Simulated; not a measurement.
# ε₂ of CsBr: PBEsol, r²SCAN and LDA compared

CsBr (space group Pm3̄m, No. 221), a = 4.286 Å. The same cell was run with PBEsol, r²SCAN and LDA on 8 × 8 × 8 k-points with the bands interpolated in between, for independent particles. The plot shows ε₂.

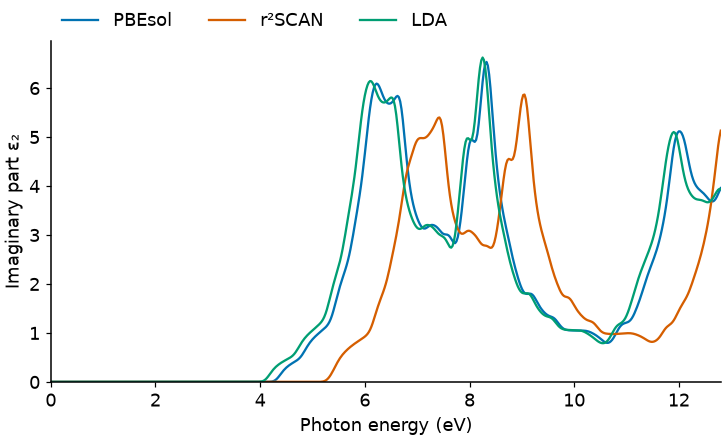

| functional | smallest vertical gap (eV) | ε∞ | one peak of ε₂ (eV) |
| --- | --- | --- | --- |
| PBEsol | 4.34 | 3.44 | 8.3 |
| r²SCAN | 5.30 | 3.10 | 9.0 |
| LDA | 4.13 | 3.51 | 8.3 |

r²SCAN opens the widest vertical gap, 5.30 eV, 1.17 eV more than LDA, and has the lowest ε∞. No excitons are included, and in a crystal with so wide a gap they dominate the measured onset. Local fields are left out. All of these functionals as a rule give too small a gap.

Unless a measurement is named, the values are calculated.

What the underlying runs cost (SCF, optical response and bands, CsBr, 2 atoms, k-mesh 5×5×5, dense mesh 8×8×8), all on 4 threads of Intel Xeon 6975P-C (Granite Rapids), shared host:

| level | cutoff | wall time |
| --- | --- | --- |
| PBEsol | 420 eV | 3.8 s |
| LDA | 420 eV | 4.2 s |
| r2SCAN | 500 eV | 6.8 s |
